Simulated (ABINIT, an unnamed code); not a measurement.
# A GW run on K2Se (Fm-3m) in ABINIT, with inputs changed

A base run on K2Se (Fm-3m), then changed inputs.

Main program and level: ABINIT 10.8.3; LDA and many-body steps on it, plane waves.

## Step 1: The starting structure

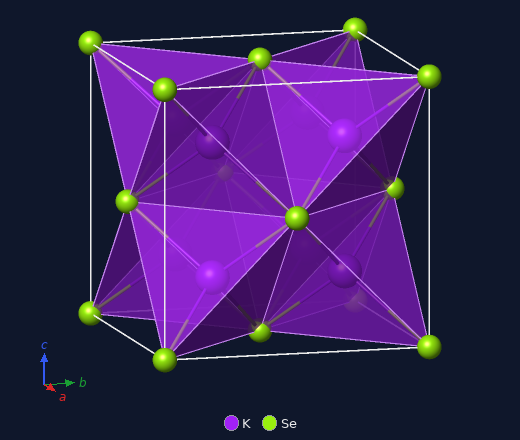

Start, viewed slightly off an axis; potassium purple, selenium green. This picture shows the conventional cell, with its axes. Some periodic images of atoms are drawn too.

As a file:

```cif
data_structure
_symmetry_space_group_name_H-M 'Fm-3m'
_symmetry_Int_Tables_number 225
_cell_length_a 7.6760
_cell_length_b 7.6760
_cell_length_c 7.6760
_cell_angle_alpha 90.000
_cell_angle_beta 90.000
_cell_angle_gamma 90.000
_cell_volume 452.28
loop_
_atom_site_label
_atom_site_type_symbol
_atom_site_symmetry_multiplicity
_atom_site_Wyckoff_symbol
_atom_site_fract_x
_atom_site_fract_y
_atom_site_fract_z
_atom_site_occupancy
K1 K 8 c 0.25000 0.75000 0.75000 1
Se1 Se 4 a 0.00000 0.00000 0.00000 1
```

The cell and positions come from the Crystallography Open Database and are kept as given unless a step says otherwise.

## Step 2: Screening, 2×2×2 mesh, 95 bands, screening to 114.3 eV

This step: ABINIT 10.8.3; RPA screening on LDA, plane waves, norm-conserving pseudopotentials.

The RPA dielectric matrix is built and inverted for each q.

The input, run.abi:

```
acell 3*1.0 Angstrom
rprim 
  0.000000000000 3.838000000000 3.838000000000
  3.838000000000 0.000000000000 3.838000000000
  3.838000000000 3.838000000000 0.000000000000
ntypat 2
znucl 19 34
natom 3
typat 1 1 2
xred 
  0.250000000000 0.250000000000 0.250000000000
  0.750000000000 0.750000000000 0.750000000000
  0.000000000000 0.000000000000 0.000000000000
pp_dirpath "pseudos"
pseudos "K.upf, Se.upf"
ecut 48
ngkpt 2 2 2
nshiftk 1
shiftk 0 0 0
kptopt 1
chksymbreak 0
istwfk *1
occopt 1
irdwfk 1
optdriver 3
nband 95
ecuteps 4.2
inclvkb 2
awtr 1
symchi 1
indata_prefix "in"
outdata_prefix "out"
tmpdata_prefix "tmp"
```

Started as:

```bash
$ OMP_NUM_THREADS=1 mpirun -n 4 abinit run.abi > log
```

The log of the run:

```text
.Version 10.8.3 of ABINIT. v10.8.2 released Aug 2026.

 Symmetries : space group Fm -3 m (#225); Bravais cF (face-center cubic)
[... echo of the input left out ...]
== DATASET  1 ==================================================================
-   mpi_nproc: 4, omp_nthreads: 1 (-1 if OMP is not activated)

--- !DatasetInfo
iteration_state: {dtset: 1, }
dimensions: {natom: 3, nkpt: 3, mband: 95, nsppol: 1, nspinor: 1, nspden: 1, mpw: 12150, }
cutoff_energies: {ecut:  48.0, pawecutdg:  -1.0, }
electrons: {nelect:   4.20000000E+01, charge:   0.00000000E+00, occopt:   1.00000000E+00, tsmear:   1.00000000E-02, }

 SCREENING: Calculation of the susceptibility and dielectric matrices

 Based on a program developped by R.W. Godby, V. Olevano, G. Onida, and L. Reining.
 Incorporated in ABINIT by V. Olevano, G.-M. Rignanese, and M. Torrent.
.Using double precision arithmetic ; gwpc =  8

[... cell and pseudopotentials left out ...]
--------------------------------------------------------------------------------

 ==== K-mesh for the wavefunctions ====
 Number of points in the irreducible wedge :     3
[... list of points left out ...]
 Together with 48 symmetry operations and time-reversal symmetry
 yields     8 points in the full Brillouin Zone.

 ==== Q-mesh for the screening function ====
 Number of points in the irreducible wedge :     3
[... list of points left out ...]
 Together with 48 symmetry operations and time-reversal symmetry
 yields     8 points in the full Brillouin Zone.

 setmesh: FFT mesh size selected  =    45x   45x   45
          total number of points  =        91125

 vcoul_init : cutoff-mode = AUXILIARY_FUNCTION
 q-points for optical limit:   1
     1)      0.000010    0.000020    0.000030

- screening: taking advantage of time-reversal symmetry
- Maximum band index for partially occupied states nbvw = 21
- Remaining bands to be divided among processors   nbcw = 74
- Number of bands treated by each node ~18

 Number of electrons calculated from density =   42.0000; Expected =   42.0000
 average of density, n =  0.055044
 r_s =    1.6308
 omega_plasma =   22.6313 [eV]

 calculating chi0 at frequencies [eV] :
  1    0.000000E+00    0.000000E+00
  2    0.000000E+00    2.263130E+01

--------------------------------------------------------------------------------
  q-point number  1        q = ( 0.000000, 0.000000, 0.000000) [r.l.u.]
--------------------------------------------------------------------------------
[... chi0 elements left out ...]
 For q-point:  0.000010 0.000020 0.000030
  dielectric constant =   4.5328
  dielectric constant without local fields =   5.5602

  Average fulfillment of the sum rule on Im[epsilon] for q-point    1 :     37.22  [%]
[... wings left out ...]
  q-point number  2        q = ( 0.500000, 0.000000, 0.000000) [r.l.u.]
--------------------------------------------------------------------------------
[... chi0 elements left out ...]
  Average fulfillment of the sum rule on Im[epsilon] for q-point    2 :     41.34  [%]

 [... 1 further q-points ...]
```

Run time: 16 s. Hardware: 4 MPI ranks of Arm Neoverse V1, shared host; peak memory 1.3 GiB.

This step gave:

```yaml
eps_infinity_with_local_fields_on_this_mesh_along_the_program_s_q_direction: 4.533
the_same_without_local_fields: 5.560
plasma_frequency: 22.63 eV
plane_waves_in_the_screening_matrix: 331
```

Local fields lower ε∞ by 18 %. On a Γ-centred mesh this coarse the value itself is usually too large, while a short band sum pulls it down.

## Step 3: Base

The self-energy is evaluated for the states that the input lists, and the levels follow from it, in one-shot runs by the linearised quasiparticle equation.

This step: G0W0 on LDA, plane waves, norm-conserving pseudopotentials.

run.abi: that of step 2 with these lines changed.

```diff
@@ -24,8 +24,17 @@
 irdwfk 1
-optdriver 3
+optdriver 4
 nband 95
+gwcalctyp 0
+ecutsigx 48
+symsigma 1
+nkptgw 2
+kptgw 
+  0.5000000000 0.5000000000 0.0000000000
+  0.0000000000 0.0000000000 0.0000000000
+bdgw 
+  20 23
+  19 24
 ecuteps 4.2
-inclvkb 2
-awtr 1
-symchi 1
+irdscr 1
+ppmodel 1
 indata_prefix "in"
```

The log of the run:

```text
.Version 10.8.3 of ABINIT. v10.8.2 released Aug 2026.

 Symmetries : space group Fm -3 m (#225); Bravais cF (face-center cubic)
[... echo of the input left out ...]
== DATASET  1 ==================================================================
-   mpi_nproc: 4, omp_nthreads: 1 (-1 if OMP is not activated)

--- !DatasetInfo
iteration_state: {dtset: 1, }
dimensions: {natom: 3, nkpt: 3, mband: 95, nsppol: 1, nspinor: 1, nspden: 1, mpw: 12150, }
cutoff_energies: {ecut:  48.0, pawecutdg:  -1.0, }
electrons: {nelect:   4.20000000E+01, charge:   0.00000000E+00, occopt:   1.00000000E+00, tsmear:   1.00000000E-02, }

 SIGMA: Calculation of the GW corrections

 Based on a program developped by R.W. Godby, V. Olevano, G. Onida, and L. Reining.
 Incorporated in ABINIT by V. Olevano, G.-M. Rignanese, and M. Torrent.
.Using double precision arithmetic ; gwpc =  8

[... cell and pseudopotentials left out ...]
--------------------------------------------------------------------------------

 ==== K-mesh for the wavefunctions ====
 Number of points in the irreducible wedge :     3
[... list of points left out ...]
 Together with 48 symmetry operations and time-reversal symmetry
 yields     8 points in the full Brillouin Zone.

 ==== Q-mesh for screening function ====
 Number of points in the irreducible wedge :     3
[... list of points left out ...]
 Together with 48 symmetry operations and time-reversal symmetry
 yields     8 points in the full Brillouin Zone.

 vcoul_init : cutoff-mode = AUXILIARY_FUNCTION
 q-points for optical limit:   1
     1)      0.000010    0.000020    0.000030
 setmesh: FFT mesh size selected  =    64x   64x   64
          total number of points  =       262144

 Number of electrons calculated from density =   42.0000; Expected =   42.0000
 average of density, n =  0.055044
 r_s =    1.6308
 omega_plasma =   22.6313 [eV]

 === KS Band Gaps ===
  >>>> For spin  1
   Minimum direct gap =   2.0370 [eV], located at k-point      :   0.0000  0.0000  0.0000
   Fundamental gap    =   1.8954 [eV], Top of valence bands at :   0.5000  0.5000  0.0000
                                       Bottom of conduction at :   0.0000  0.0000  0.0000
 SIGMA fundamental parameters:
 PLASMON POLE MODEL  1
 number of plane-waves for SigmaX                12039
 number of plane-waves for SigmaC and W            331
 number of plane-waves for wavefunctions         12039
 number of bands                                    95
 number of independent spin polarizations            1
 number of spinorial components                      1
 number of k-points in IBZ                           3
 number of q-points in IBZ                           3
 number of symmetry operations                      48
 number of k-points in BZ                            8
 number of q-points in BZ                            8
 number of frequencies for dSigma/dE                 9
 frequency step for dSigma/dE [eV]                0.25
 number of omega for Sigma on real axis              0
 max omega for Sigma on real axis  [eV]           0.00
 zcut for avoiding poles [eV]                     0.10

 EPSILON^-1 parameters (SCR file):
 dimension of the eps^-1 matrix on file            331
 dimension of the eps^-1 matrix used               331
 number of plane-waves for wavefunctions         12039
 number of bands                                    95
 number of q-points in IBZ                           3
 number of frequencies                               2
 number of real frequencies                          1
 number of imag frequencies                          1

 matrix elements of self-energy operator (all in [eV])

 Perturbative Calculation

--- !SelfEnergy_ee
iteration_state: {dtset: 1, }
kpoint     : [   0.500,    0.500,    0.000, ]
spin       : 1
KS_gap     :    3.186
QP_gap     :    4.255
Delta_QP_KS:    1.068
data: !SigmaeeData |
     Band     E0 <VxcDFT>   SigX SigC(E0)      Z dSigC/dE  Sig(E)    E-E0       E
       20   1.333 -12.865 -15.166   1.894   0.794  -0.260 -13.188  -0.323   1.009
       21   1.333 -12.865 -15.166   1.894   0.794  -0.260 -13.188  -0.323   1.009
       22   4.519  -6.138  -2.411  -2.839   0.838  -0.193  -5.393   0.745   5.264
       23   6.073  -8.433  -3.605  -3.072   0.830  -0.205  -6.977   1.457   7.529

--- !SelfEnergy_ee
iteration_state: {dtset: 1, }
kpoint     : [   0.000,    0.000,    0.000, ]
spin       : 1
KS_gap     :    2.037
QP_gap     :    3.217
Delta_QP_KS:    1.180
data: !SigmaeeData |
     Band     E0 <VxcDFT>   SigX SigC(E0)      Z dSigC/dE  Sig(E)    E-E0       E
       19   1.191 -12.522 -14.767   1.874   0.793  -0.261 -12.816  -0.294   0.897
       20   1.191 -12.522 -14.767   1.874   0.793  -0.261 -12.816  -0.294   0.897
       21   1.191 -12.522 -14.767   1.874   0.793  -0.261 -12.816  -0.294   0.897
       22   3.228  -7.106  -3.228  -2.818   0.836  -0.196  -6.219   0.886   4.114
       23   6.490  -8.961  -3.837  -3.052   0.830  -0.205  -7.242   1.719   8.209
       24   6.490  -8.961  -3.837  -3.052   0.830  -0.205  -7.242   1.719   8.209

== END DATASET(S) ==============================================================
================================================================================

 -outvars: echo values of variables after computation  --------
           etotal      0.0000000000E+00
            nband          95
             nkpt           3
          spgroup         225
 [... the other variables as echoed above ...]

 Calculation completed.
```

Wall time 9.5 s (4 MPI ranks); peak memory 1.2 GiB.

This step gave:

- G0W0 gap on the points computed: 3.105 eV
- starting gap on the mesh: 1.896 eV
- k of the valence top: 0.5, 0.5, 0
- k of the conduction bottom: 0, 0, 0
- Z at the valence top: 0.794
- Z at the conduction bottom: 0.836
- least direct G0W0 gap on the computed points: 3.217 eV

The gap on the mesh goes from 1.90 eV to 3.10 eV, a correction of +1.21 eV.

(Part 1 of 2 ends here.)

[Paths, hosts, dates, memory and timing lines, banners, echoed tables and standing remarks are left out of the program output.]

[Logs are printed without paths, hosts, clocks, repeated set-up lines and the standing remarks that a program may print on its own settings, such as how far it seeks lower states.]

[Runs of the session that timed out or met a known fault of the program may be left out.]

[Hosts, paths, dates, database ids (printed as entryN), source tags and the programs' standing remarks are cut or masked in the printed files.]

[G0W0 gaps are taken among the corrected bands and points alone; a level outside them can change the order at an edge.]

[Where the unnamed code stands beside ABINIT at settings called matched, ABINIT's density can come from a denser mesh and the files from another edition; pairs whose starting gaps differed by over 0.03 eV were left out, so agreement reads better than it is.]
